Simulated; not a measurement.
# CsBr: from ε₂ to the dielectric constant ε∞

CsBr (space group Pm3̄m, No. 221), with a = 4.286 Å. The response was computed with PBEsol and spin–orbit coupling, for independent particles, on a mesh of 8 × 8 × 8 k-points with the bands interpolated in between, with Gaussian lines of 0.17 eV full width.

By the Kramers–Kronig relation, ε₂ at all energies fixes ε₁ at zero, which with the ions held still is ε∞.

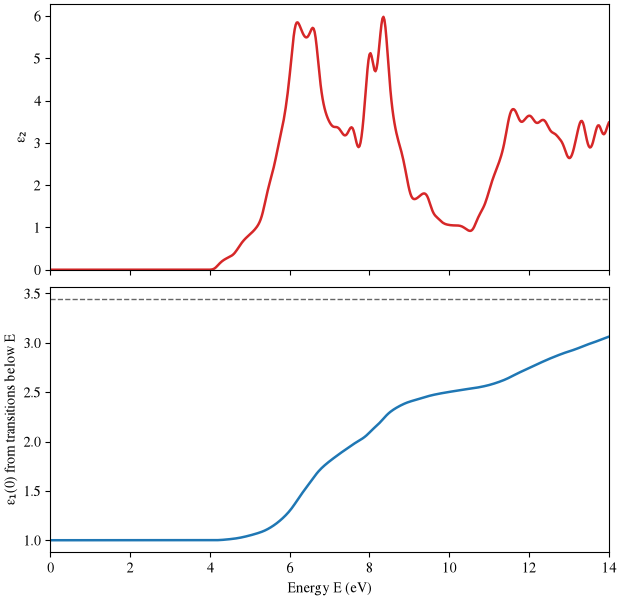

The lower curve adds up the transitions by ε₁(0) = 1 + (2/π) ∫ ε₂(E)/E dE, from zero to the energy on the axis. The dashed line marks where the run's own curve of ε₁ starts, 3.45. Half of what exceeds 1 is reached at 8.3 eV; transitions above 10 eV add 0.94. The integral ends at 3.06; the missing 0.38 belongs to transitions beyond the plot. Weighted with E instead of 1/E, the same integral counts electrons: up to 14 eV it comes to 9.2 electrons for each CsBr.

Without local fields ε∞ as a rule comes out larger than with them. The attraction between electron and hole is left out; with a gap this wide it binds excitons that shape the first part of a measured spectrum. Since PBEsol tends to underestimate gaps, a measured ε∞ is probably lower.

Run time: 45 s on 4 threads of Intel Xeon Platinum 8488C (Sapphire Rapids), shared host (SCF, optical response and bands, PBEsol, spin-orbit, CsBr, 2 atoms, k-mesh 5×5×5, cutoff 420 eV, dense mesh 8×8×8).
